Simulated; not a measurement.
## C9H8O2: molecular dynamics (part 1 of 3)

- system: C9H8O2
- method: RKS revPBE/6-31G*

The geometry comes from this level: PBE0-D4/def2-TZVP. Figures and captions count atoms from 1; the log counts them from 0 in places.

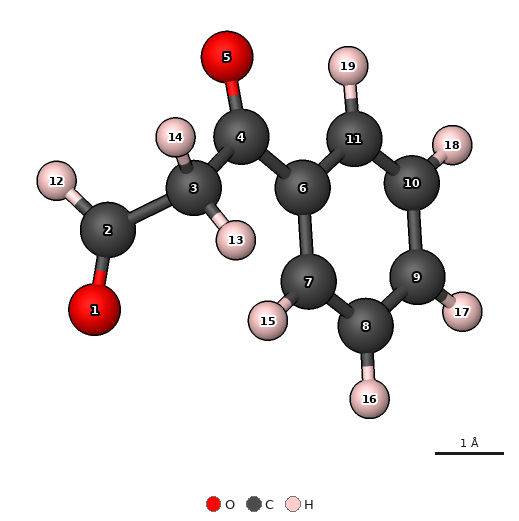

**Figure 1.** The structure as given in the input (ball-and-stick view, seen at a tilt; atoms are numbered from 1 in the order of the input).

### The input
```yaml
crystal:
  periodic: [false, false, false]
  atoms:
    - {symbol: O, position_ang: [-0.019397, 3.281687, -0.898192]}
    - {symbol: C, position_ang: [0.464125, 2.446362, -1.609257]}
    - {symbol: C, position_ang: [1.496145, 1.443288, -1.157436]}
    - {symbol: C, position_ang: [0.928685, 0.033194, -1.255482]}
    - {symbol: O, position_ang: [1.110423, -0.617274, -2.258097]}
    - {symbol: C, position_ang: [0.132543, -0.487142, -0.116596]}
    - {symbol: C, position_ang: [-0.263884, 0.320622, 0.947744]}
    - {symbol: C, position_ang: [-1.030564, -0.209729, 1.972921]}
    - {symbol: C, position_ang: [-1.392378, -1.547926, 1.948360]}
    - {symbol: C, position_ang: [-0.998213, -2.358641, 0.890417]}
    - {symbol: C, position_ang: [-0.245559, -1.829623, -0.139944]}
    - {symbol: H, position_ang: [0.163927, 2.353818, -2.672995]}
    - {symbol: H, position_ang: [1.826213, 1.695842, -0.150851]}
    - {symbol: H, position_ang: [2.335090, 1.479893, -1.856142]}
    - {symbol: H, position_ang: [0.000386, 1.370878, 0.971977]}
    - {symbol: H, position_ang: [-1.345746, 0.424392, 2.793040]}
    - {symbol: H, position_ang: [-1.985998, -1.962162, 2.755422]}
    - {symbol: H, position_ang: [-1.283334, -3.404053, 0.872304]}
    - {symbol: H, position_ang: [0.065835, -2.437626, -0.980694]}
basis:
  gaussian: {orbitals: "6-31G*"}
hamiltonian: {xc: {name: revPBE}}
md: {timestep: 2 fs, n_steps: 30, ensemble: nvt_langevin, temperature: 1500, initial_velocities: maxwell_boltzmann, friction: 0.01, seed: 829}
```

Launch command:
```bash
dft run in.yaml --threads 4 --pin off --events-out ev --progress --plain --max-ram 41984MiB --backend cpu
```

### Output
```
Functional definition: revPBE
  name "revPBE"
  cite "Zhang & Yang, Phys. Rev. Lett. 80, 890 (1998) doi:10.1103/PhysRevLett.80.890"
  cite "Perdew, Burke & Ernzerhof, Phys. Rev. Lett. 77, 3865 (1996) doi:10.1103/PhysRevLett.77.3865"
  parameter kappa = 1.245
  parameter beta = 0.06672455060314922
  exchange = pbe_x(kappa = kappa, mu = beta*pi^2/3)
  correlation = pbe_c(beta = beta)
2085 factors; their error is unknown
mean field evaluation 1: about -13539.9409 eV, gradient 7.8e1 eV
mean field evaluation 2: about -13518.8842 eV, gradient 1.3e2 eV
mean field evaluation 4: about -13553.1385 eV, gradient 7.4e0 eV
mean field evaluation 8: about -13553.2614 eV, gradient 2.0e-1 eV
mean field evaluation 16: about -13553.0717 eV, gradient 3.1e-3 eV
mean field -13553.07170610 eV, -498.0661985972 hartree, gradient 4.3e-5 eV, S^2 0.000000; 0 other end points of the search recorded, 0 dependent functions left out
the calculation of the forces begins
reference -13553.07174208 eV, -498.0661999193 hartree; 39, 39 occupied and 142, 142 virtual orbitals, 2085 factors
md step     0: t =     0.00 fs  T =  1421.1 K  F+E_penalty+E_count = -13553.07170610 eV  E_kin = 3.490020 eV  (35 SCF iters)
these checks for a lower state are left out or cut short: starts, cluster_reference, orbital_swaps, neighbouring_geometries, increment
2085 factors; their error is unknown
mean field -13550.87210158 eV, -497.9853646220 hartree, gradient 2.3e-5 eV, S^2 0.000000; 0 other end points of the search recorded, 0 dependent functions left out
the calculation of the forces begins
reference -13550.87213799 eV, -497.9853659602 hartree; 39, 39 occupied and 142, 142 virtual orbitals, 2085 factors
md step     1: t =     2.00 fs  T =  1177.2 K  F+E_penalty+E_count = -13550.87210158 eV  E_kin = 2.891243 eV  (40 SCF iters)
[... from here on the SCF iterations and repeated set-up lines of each step are left out, up to the last step ...]
md step     2: t =     4.00 fs  T =  1533.5 K  F+E_penalty+E_count = -13550.97693769 eV  E_kin = 3.766101 eV  (41 SCF iters)
md step     3: t =     6.00 fs  T =   822.1 K  F+E_penalty+E_count = -13549.22185035 eV  E_kin = 2.018910 eV  (34 SCF iters)
md step     4: t =     8.00 fs  T =   607.1 K  F+E_penalty+E_count = -13548.65753594 eV  E_kin = 1.490906 eV  (35 SCF iters)
md step     5: t =    10.00 fs  T =   895.3 K  F+E_penalty+E_count = -13549.21761624 eV  E_kin = 2.198775 eV  (35 SCF iters)
md step     6: t =    12.00 fs  T =  1592.6 K  F+E_penalty+E_count = -13550.89470088 eV  E_kin = 3.911324 eV  (34 SCF iters)
md step     7: t =    14.00 fs  T =  1317.7 K  F+E_penalty+E_count = -13551.04562562 eV  E_kin = 3.236266 eV  (42 SCF iters)
md step     8: t =    16.00 fs  T =  1234.5 K  F+E_penalty+E_count = -13549.85364155 eV  E_kin = 3.031897 eV  (35 SCF iters)
md step     9: t =    18.00 fs  T =  2052.3 K  F+E_penalty+E_count = -13549.90972174 eV  E_kin = 5.040382 eV  (41 SCF iters)
md step    10: t =    20.00 fs  T =  1307.2 K  F+E_penalty+E_count = -13548.41515441 eV  E_kin = 3.210495 eV  (35 SCF iters)
md step    11: t =    22.00 fs  T =  1065.3 K  F+E_penalty+E_count = -13547.76355995 eV  E_kin = 2.616281 eV  (37 SCF iters)
md step    12: t =    24.00 fs  T =  1005.1 K  F+E_penalty+E_count = -13547.51046553 eV  E_kin = 2.468458 eV  (37 SCF iters)
md step    13: t =    26.00 fs  T =   958.0 K  F+E_penalty+E_count = -13547.39480901 eV  E_kin = 2.352772 eV  (37 SCF iters)
md step    14: t =    28.00 fs  T =  1022.7 K  F+E_penalty+E_count = -13547.38409627 eV  E_kin = 2.511581 eV  (38 SCF iters)
md step    15: t =    30.00 fs  T =  1262.8 K  F+E_penalty+E_count = -13548.19104949 eV  E_kin = 3.101263 eV  (35 SCF iters)
md step    16: t =    32.00 fs  T =  1899.0 K  F+E_penalty+E_count = -13549.88003111 eV  E_kin = 4.663823 eV  (36 SCF iters)
md step    17: t =    34.00 fs  T =  1534.1 K  F+E_penalty+E_count = -13550.28687358 eV  E_kin = 3.767723 eV  (42 SCF iters)
md step    18: t =    36.00 fs  T =  1423.5 K  F+E_penalty+E_count = -13549.11958401 eV  E_kin = 3.496020 eV  (61 SCF iters)
md step    19: t =    38.00 fs  T =  2437.0 K  F+E_penalty+E_count = -13549.13450151 eV  E_kin = 5.985094 eV  (42 SCF iters)
md step    20: t =    40.00 fs  T =  1592.9 K  F+E_penalty+E_count = -13547.36558933 eV  E_kin = 3.912096 eV  (45 SCF iters)
md step    21: t =    42.00 fs  T =  1262.2 K  F+E_penalty+E_count = -13546.48013015 eV  E_kin = 3.099879 eV  (38 SCF iters)
md step    22: t =    44.00 fs  T =   870.9 K  F+E_penalty+E_count = -13545.51818807 eV  E_kin = 2.138934 eV  (37 SCF iters)
md step    23: t =    46.00 fs  T =   877.7 K  F+E_penalty+E_count = -13545.49369315 eV  E_kin = 2.155577 eV  (37 SCF iters)
md step    24: t =    48.00 fs  T =  1025.4 K  F+E_penalty+E_count = -13546.02052737 eV  E_kin = 2.518427 eV  (38 SCF iters)
md step    25: t =    50.00 fs  T =  1139.8 K  F+E_penalty+E_count = -13546.12899691 eV  E_kin = 2.799284 eV  (38 SCF iters)
md step    26: t =    52.00 fs  T =  1289.9 K  F+E_penalty+E_count = -13546.44449815 eV  E_kin = 3.168040 eV  (38 SCF iters)
md step    27: t =    54.00 fs  T =  1204.2 K  F+E_penalty+E_count = -13546.01230638 eV  E_kin = 2.957342 eV  (37 SCF iters)
md step    28: t =    56.00 fs  T =  1211.3 K  F+E_penalty+E_count = -13545.97548508 eV  E_kin = 2.974921 eV  (38 SCF iters)
md step    29: t =    58.00 fs  T =  1641.8 K  F+E_penalty+E_count = -13547.07000350 eV  E_kin = 4.032171 eV  (37 SCF iters)
these checks for a lower state are left out or cut short: starts, cluster_reference, orbital_swaps, neighbouring_geometries, increment
2085 factors; their error is unknown
mean field -13548.74420821 eV, -497.9071659830 hartree, gradient 1.5e-5 eV, S^2 0.000000; 0 other end points of the search recorded, 0 dependent functions left out
the calculation of the forces begins
reference -13548.74424504 eV, -497.9071673366 hartree; 39, 39 occupied and 142, 142 virtual orbitals, 2085 factors
2085 factors; their error is unknown
mean field evaluation 288: about -13548.9160 eV, gradient 2.2e0 eV
mean field -13548.74420821 eV, -497.9071659830 hartree, gradient 1.5e-5 eV, S^2 0.000000; 1 other end points of the search recorded, 0 dependent functions left out
the calculation of the forces begins
reference -13548.74424504 eV, -497.9071673366 hartree; 39, 39 occupied and 142, 142 virtual orbitals, 2085 factors
md step    30: t =    60.00 fs  T =  2223.4 K  F+E_penalty+E_count = -13548.74420821 eV  E_kin = 5.460431 eV  (62 SCF iters)
```

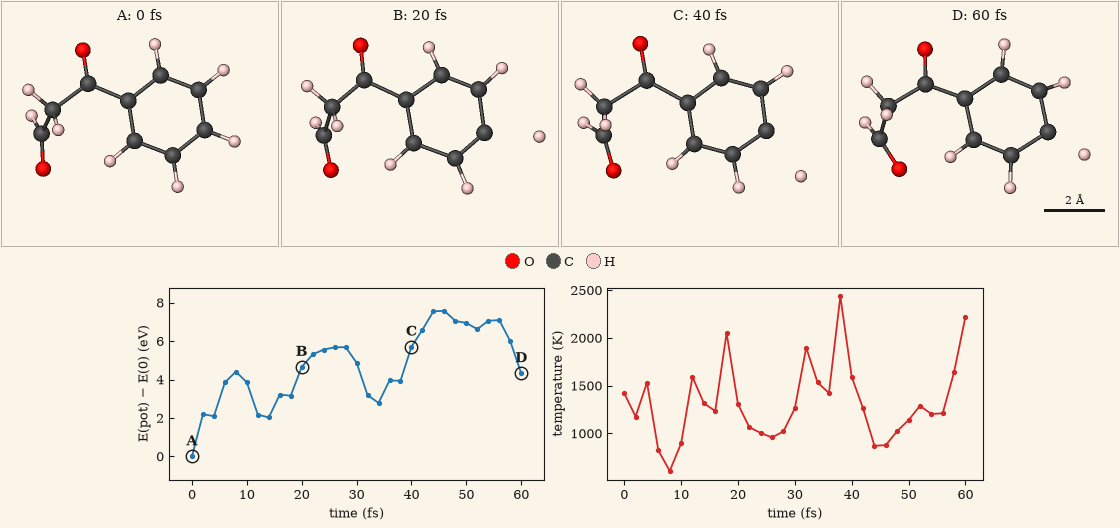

**Figure 2.** Frames of the molecular dynamics (ball-and-stick, seen on its broad side) above the curves, on which the letters mark them. The trajectory kept here has 31 frames over 60 fs. The temperature starts at 1421 K, ranges from 607 to 2437 K and averages 1431 K over the second half. The potential energy ends 4.327 eV above its first value. After an unweighted best fit of the last frame on the first, the root-mean-square displacement is 0.33 Å, and O1 has moved furthest (0.62 Å).

```
Total energy: -13548.74424504 eV, -497.9071673366 hartree
Atom 0 at     0.110328     3.006889    -0.641971 Å, force     0.086538     1.265027    -1.101735 eV/Å
Atom 1 at     0.680167     2.655036    -1.668281 Å, force    -0.009260    -3.804748     1.619997 eV/Å
Atom 2 at     1.638583     1.367679    -1.587847 Å, force     1.239254     1.853002    -1.323824 eV/Å
Atom 3 at     1.180747     0.013073    -1.294104 Å, force    -3.987271    -2.177380    -3.185009 eV/Å
Atom 4 at     1.104734    -0.767560    -2.266004 Å, force     1.700048    -0.714622    -1.224667 eV/Å
Atom 5 at     0.289799    -0.432521    -0.278919 Å, force    -2.321487    -1.738870     4.865260 eV/Å
Atom 6 at     0.043626     0.369775     0.905233 Å, force     0.552317    -2.509323    -1.611943 eV/Å
Atom 7 at    -0.670383    -0.045946     2.001964 Å, force    -1.973576    -0.824880     2.411440 eV/Å
Atom 8 at    -1.427328    -1.341392     2.047420 Å, force     0.706269     3.396105     1.791573 eV/Å
Atom 9 at    -1.177368    -2.149350     0.880445 Å, force     0.465718     4.212895     2.410868 eV/Å
Atom 10 at    -0.412200    -1.750720    -0.229393 Å, force     0.806868     3.021578     2.114819 eV/Å
Atom 11 at     0.384090     2.739863    -2.743210 Å, force    -0.162178     1.207910     0.132388 eV/Å
Atom 12 at     2.427667     1.380928    -0.887016 Å, force     1.607999     1.505516     1.460339 eV/Å
Atom 13 at     2.141660     1.219559    -2.560026 Å, force    -0.078941     0.300242    -0.076325 eV/Å
Atom 14 at     0.652753     1.204474     1.019897 Å, force     0.846169     2.056240     0.123490 eV/Å
Atom 15 at    -0.626124     0.731222     2.841735 Å, force    -0.518246    -1.305136    -0.584043 eV/Å
Atom 16 at    -2.308931    -1.518807     3.186474 Å, force     2.841985     0.112174    -3.865604 eV/Å
Atom 17 at    -1.949909    -2.779615     0.933028 Å, force    -2.415333    -4.294590    -1.110811 eV/Å
Atom 18 at    -0.327722    -2.555466    -0.855077 Å, force     0.613126    -1.561140    -2.846213 eV/Å
Dipole moment:     0.072334     0.135317     0.148931 e Å
```

### Trajectory as extended XYZ (Å, eV, eV/Å), 31 frames, from step=0 to step=30
```
19
Properties=species:S:1:pos:R:3:forces:R:3 step=0 time_fs=0.0 energy=-13553.07171 temperature=1421.1
O    -0.0194    3.2817   -0.8982   -0.9440   1.5548   1.2733
C     0.4641    2.4464   -1.6093    0.5489  -0.8384  -0.9748
C     1.4961    1.4433   -1.1574    0.2775   0.0868   0.0266
C     0.9287    0.0332   -1.2555   -0.1565   0.5851   1.1670
O     1.1104   -0.6173   -2.2581    0.3329  -1.1718  -1.8425
C     0.1325   -0.4871   -0.1166    0.2354   0.2225  -0.2658
C    -0.2639    0.3206    0.9477    0.1041   0.5292   0.1403
C    -1.0306   -0.2097    1.9729   -0.1587   0.3451   0.4233
C    -1.3924   -1.5479    1.9484   -0.3297  -0.2531   0.4389
C    -0.9982   -2.3586    0.8904   -0.1523  -0.5475   0.0028
C    -0.2456   -1.8296   -0.1399    0.1226  -0.3716  -0.3984
H     0.1639    2.3538   -2.6730   -0.0731  -0.0859  -0.4458
H     1.8262    1.6958   -0.1509    0.1735   0.1264   0.3227
H     2.3351    1.4799   -1.8561    0.3153   0.0105  -0.2186
H     0.0004    1.3709    0.9720    0.0607   0.3603   0.0281
H    -1.3457    0.4244    2.7930   -0.1235   0.2469   0.3219
H    -1.9860   -1.9622    2.7554   -0.2285  -0.1629   0.3125
H    -1.2833   -3.4041    0.8723   -0.1121  -0.4091  -0.0070
H     0.0658   -2.4376   -0.9807    0.1073  -0.2274  -0.3045
19
Properties=species:S:1:pos:R:3:forces:R:3 step=1 time_fs=2.0 energy=-13550.87210 temperature=1177.2
O    -0.0095    3.2630   -0.8850   -1.4244   1.5723   1.2858
C     0.4492    2.4171   -1.5908    1.0984  -0.4004  -3.2872
C     1.5010    1.4451   -1.1742    0.9371  -0.4316   0.4891
C     0.9252    0.0030   -1.2546    0.7183   2.0047   0.1582
O     1.1237   -0.6226   -2.2723    0.1512  -1.3358  -1.3977
C     0.1160   -0.4559   -0.1347    0.1274  -1.8826  -0.6047
C    -0.2711    0.3102    0.9534    0.7172   1.7058  -0.8466
C    -1.0160   -0.1855    1.9724   -0.8946  -1.1905   0.9874
C    -1.4251   -1.5772    1.9718   10.0399   8.7865 -11.4867
C    -1.0022   -2.3285    0.9321    0.0822  -2.7836  -2.1644
C    -0.2396   -1.8058   -0.1568   -0.6935  -1.9460   0.6809
H     0.2757    2.3806   -2.7816   -0.2245  -0.0039   1.6496
H     1.8772    1.7057   -0.1620   -0.1254  -0.0546  -0.2360
H     2.3346    1.5417   -1.9106   -0.3080  -0.2788   0.2360
H    -0.0079    1.3668    0.8905   -0.0732   0.2015   0.4655
H    -1.2528    0.5419    2.7440   -0.4508  -0.2324   0.5484
H    -1.9162   -1.8515    2.6077  -10.2261  -6.0811  13.2762
H    -1.3378   -3.4247    0.8910    0.5535   1.2728  -0.0129
H     0.0467   -2.5629   -0.9320   -0.0050   1.0779   0.2588
19
Properties=species:S:1:pos:R:3:forces:R:3 step=2 time_fs=4.0 energy=-13550.97694 temperature=1533.5
O     0.0014    3.2448   -0.8690   -1.6574   1.3516   1.0742
C     0.4360    2.3872   -1.5786    1.7008   0.4315  -3.7338
C     1.5049    1.4443   -1.1894    1.3138  -0.8913   0.8733
C     0.9270   -0.0198   -1.2538    1.3677   2.5110  -1.2844
O     1.1360   -0.6304   -2.2944   -0.1484  -1.0157  -0.2770
C     0.0944   -0.4316   -0.1516    0.3354  -3.1833  -1.0528
C    -0.2748    0.3023    0.9554    1.1190   2.6912  -1.5769
C    -1.0058   -0.1667    1.9730   -1.3954  -0.9752   2.0295
C    -1.4260   -1.5769    1.9637   -3.1345   3.9371   6.6985
C    -1.0055   -2.3060    0.9691    0.8586  -4.2553  -4.6224
C    -0.2352   -1.7852   -0.1717   -1.5002  -2.6529   2.0590
H     0.3925    2.4046   -2.8226   -0.8253  -0.0501   2.1351
H     1.9326    1.7129   -0.1839   -0.3805  -0.1675  -0.5253
H     2.3034    1.5957   -1.9671   -0.4024  -0.5535   0.4380
H    -0.0153    1.3653    0.8437   -0.1438   0.0014   0.7554
H    -1.1801    0.6406    2.7142   -0.5929  -1.0401   0.3165
H    -2.2284   -1.9687    2.9668    2.5915   0.9591  -3.1940
H    -1.3545   -3.4024    0.9023    0.6647   1.3731   0.0561
H     0.0156   -2.6462   -0.8484    0.2296   1.5291  -0.1688
19
Properties=species:S:1:pos:R:3:forces:R:3 step=3 time_fs=6.0 energy=-13549.22185 temperature=822.1
O     0.0142    3.2271   -0.8522   -1.6483   0.8975   0.6780
C     0.4287    2.3592   -1.5763    1.9616   1.3121  -2.7741
C     1.5114    1.4349   -1.2033    1.0833  -1.1059   1.1587
C     0.9334   -0.0340   -1.2599    1.5958   2.5251  -2.0327
O     1.1432   -0.6384   -2.3170   -0.3542  -0.7395   0.5108
C     0.0721   -0.4194   -0.1689    0.6726  -3.1648  -1.1337
C    -0.2766    0.3056    0.9526    1.0084   2.6492  -1.7706
C    -1.0033   -0.1517    1.9772   -1.4316  -0.8041   2.3808
C    -1.4339   -1.5636    1.9777   -2.8762   4.1813   6.3740
C    -1.0044   -2.2959    0.9922    1.2067  -2.4772  -4.5552
C    -0.2329   -1.7698   -0.1782   -2.2252  -2.3172   3.3955
H     0.4931    2.4190   -2.7734   -1.4766   0.0092   1.3524
H     1.9727    1.7410   -0.2256   -0.4128  -0.3305  -0.4041
H     2.2391    1.6389   -2.0192    0.1065  -0.7752   0.2868
H    -0.0315    1.3701    0.8401   -0.0504   0.0524   0.7381
H    -1.1244    0.6900    2.7030   -0.7456  -1.3120   0.3198
H    -2.4294   -2.0280    3.1982    2.7909   1.0728  -3.3683
H    -1.3468   -3.3244    0.9066    0.1676  -0.4397  -0.0049
H    -0.0081   -2.6521   -0.7720    0.6273   0.7665  -1.1513
19
Properties=species:S:1:pos:R:3:forces:R:3 step=4 time_fs=8.0 energy=-13548.65754 temperature=607.1
O     0.0240    3.2151   -0.8306   -1.1835  -0.2668  -0.2751
C     0.4297    2.3325   -1.5828    1.4745   2.4913   0.6623
C     1.5232    1.4184   -1.2162    0.1000  -1.4199   0.7249
C     0.9417   -0.0433   -1.2708    1.4543   2.2605  -2.1203
O     1.1452   -0.6446   -2.3382   -0.4551  -0.5863   0.9116
C     0.0549   -0.4191   -0.1805    1.0947  -2.0516  -1.0202
C    -0.2766    0.3210    0.9447    0.4125   1.6869  -1.2160
C    -1.0054   -0.1405    1.9887   -1.0172  -0.4507   1.9877
C    -1.4485   -1.5366    2.0076   -1.7685   2.7292   4.0444
C    -0.9974   -2.2920    0.9974    1.0568   1.1359  -2.6100
C    -0.2361   -1.7584   -0.1745   -2.5857  -2.2129   3.9735
H     0.5503    2.4253   -2.6624   -1.8137   0.3081  -1.3511
H     1.9801    1.7675   -0.2935    0.1193  -0.2255   0.6060
H     2.1702    1.6485   -2.0643    0.8522  -0.8472  -0.0913
H    -0.0507    1.3798    0.8684    0.1554   0.3894   0.4709
H    -1.0948    0.6993    2.7214   -0.7840  -1.2575   0.2798
H    -2.5213   -2.0543    3.2909    2.6885   1.1217  -3.1387
H    -1.3430   -3.2547    0.9043   -0.5933  -2.8279  -0.1814
H    -0.0072   -2.6183   -0.7559    0.7929   0.0234  -1.6570
```

Time and hardware: the run behind this (19 atoms in its input) needed 2.5 min on 4 threads of AMD EPYC 7R13. The host was shared, and the program was a development build.
